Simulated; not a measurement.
**Single-point calculation, with input and output: CH5O2Si**

The run: single-point calculation of CH5O2Si, multiplicity 2, SMILES C[SiH]([O])O. Method and program: UKS BHLYP-d3bjatm/def2-SVPD.

The geometry comes from this level: PBE0-D4/def2-TZVP. Figures and captions count atoms from 1; the log counts them from 0 in places.

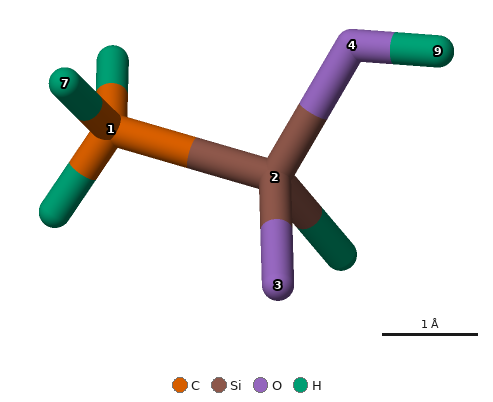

**Figure 1.** The input geometry (stick view, seen at a tilt; atoms are numbered from 1 in the order of the input). Bond lengths as drawn: C–H 1.09 Å, C–Si 1.85 Å, H–O 0.96 Å, H–Si 1.50 Å and O–Si 1.64 to 1.65 Å.

Input file:
```yaml
crystal:
  periodic: [false, false, false]
  atoms:
    - {symbol: C, position_ang: [0.244356, 1.230468, -0.090278]}
    - {symbol: Si, position_ang: [-0.272069, -0.516141, 0.245179]}
    - {symbol: O, position_ang: [0.027694, -0.967482, 1.805052]}
    - {symbol: O, position_ang: [0.447190, -1.433417, -0.906313]}
    - {symbol: H, position_ang: [-0.251138, 1.915089, 0.599469]}
    - {symbol: H, position_ang: [-0.014581, 1.504557, -1.115110]}
    - {symbol: H, position_ang: [1.325009, 1.334108, 0.027468]}
    - {symbol: H, position_ang: [-1.754218, -0.729272, 0.277110]}
    - {symbol: H, position_ang: [0.336356, -2.384209, -0.859574]}
basis:
  gaussian: {orbitals: def2-SVPD, final_grid: {core_spheres: 20, valence_spheres: 16, degree: 47}}
magnetization: {spin_polarized: true, initial_magnetization: 1}
hamiltonian: {xc: {name: BHLYP}, dispersion: d3bjatm}
output: {forces: true}
```

Launch command:
```bash
dft run in.yaml --threads 4 --pin off --events-out ev --progress --plain --max-ram 10444MiB
```

Output:
```
Functional definition: BHLYP
  name "BHLYP"
  cite "Becke, J. Chem. Phys. 98, 1372 (1993) doi:10.1063/1.464304"
  cite "Becke, Phys. Rev. A 38, 3098 (1988) doi:10.1103/PhysRevA.38.3098"
  cite "Lee, Yang & Parr, Phys. Rev. B 37, 785 (1988) doi:10.1103/PhysRevB.37.785"
  parameter a = 0.5
  exchange = (1 - a)*b88_x + a*exact_x
  correlation = lyp_c
1269 factors; integrals over basis functions are off by at most 1.1e-3 eV
mean field evaluation 1: about -13070.9007 eV, gradient 4.9e1 eV
mean field evaluation 2: about -13059.6704 eV, gradient 7.3e1 eV
mean field evaluation 4: about -13081.4790 eV, gradient 7.6e0 eV
mean field evaluation 8: about -13081.9555 eV, gradient 5.7e-1 eV
mean field evaluation 16: about -13081.9615 eV, gradient 1.5e-2 eV
mean field evaluation 32: about -13081.9616 eV, gradient 6.9e-5 eV
mean field -13081.96161861 eV, -480.7532222119 hartree, gradient 1.3e-5 eV, S^2 0.755562; 2 other end points of the search recorded, 0 dependent functions left out
the calculation of the forces begins
reference -13081.96180157 eV, -480.7532289353 hartree; 21, 20 occupied and 109, 110 virtual orbitals, 1269 factors
Total energy: -13082.17932168 eV, -480.7612226522 hartree
Atom 0 at     0.244356     1.230468    -0.090278 Å, force     0.007636    -0.095908     0.063883 eV/Å
Atom 1 at    -0.272069    -0.516141     0.245179 Å, force    -0.776332     0.712510    -0.476850 eV/Å
Atom 2 at     0.027694    -0.967482     1.805052 Å, force     0.273107    -0.264713     0.759571 eV/Å
Atom 3 at     0.447190    -1.433417    -0.906313 Å, force     0.141501    -0.760983    -0.149566 eV/Å
Atom 4 at    -0.251138     1.915089     0.599469 Å, force     0.007457     0.023188    -0.010093 eV/Å
Atom 5 at    -0.014581     1.504557    -1.115110 Å, force     0.006998    -0.000084     0.008948 eV/Å
Atom 6 at     1.325009     1.334108     0.027468 Å, force     0.006114     0.035116    -0.011721 eV/Å
Atom 7 at    -1.754218    -0.729272     0.277110 Å, force     0.230397     0.015157    -0.058032 eV/Å
Atom 8 at     0.336356    -2.384209    -0.859574 Å, force     0.103122     0.335717    -0.126140 eV/Å
Dipole moment:    -0.085838     0.031618    -0.246748 e Å
```

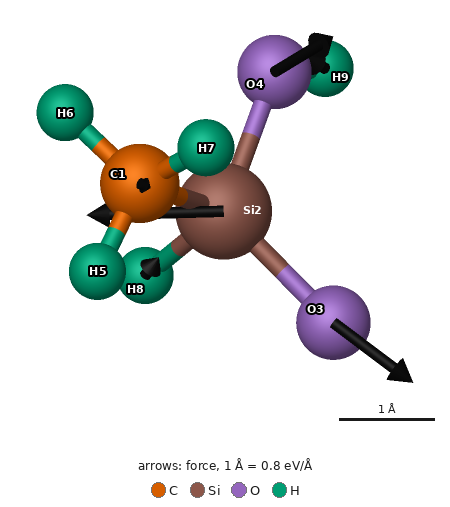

**Figure 2.** Forces on the atoms as black arrows (ball-and-stick view, seen at a tilt; atoms are numbered from 1 in the order of the input); the smallest are left out. The largest act on Si2 (1.16 eV/Å); O3 (0.85 eV/Å); O4 (0.79 eV/Å); H9 (0.37 eV/Å). The geometry is not a stationary point of this energy.

Results in brief:

| quantity | value |
| --- | --- |
| outcome | converged |
| total energy | −13082.1793 eV |
| mean-field energy | −13081.9618 eV |
| dispersion energy | −0.2175 eV |
| ⟨S²⟩ | 0.756 |
| SCF solution under orbital rotations | stable |
| largest force (length of the vector) | 1.157 eV/Å |
| dipole moment | 1.26 D |
| hardware | 4 threads of AMD EPYC, 23 GiB of memory available, shared host |
| wall time | 8 s (CPU time 30 s) |
| peak memory | 0.45 GiB |
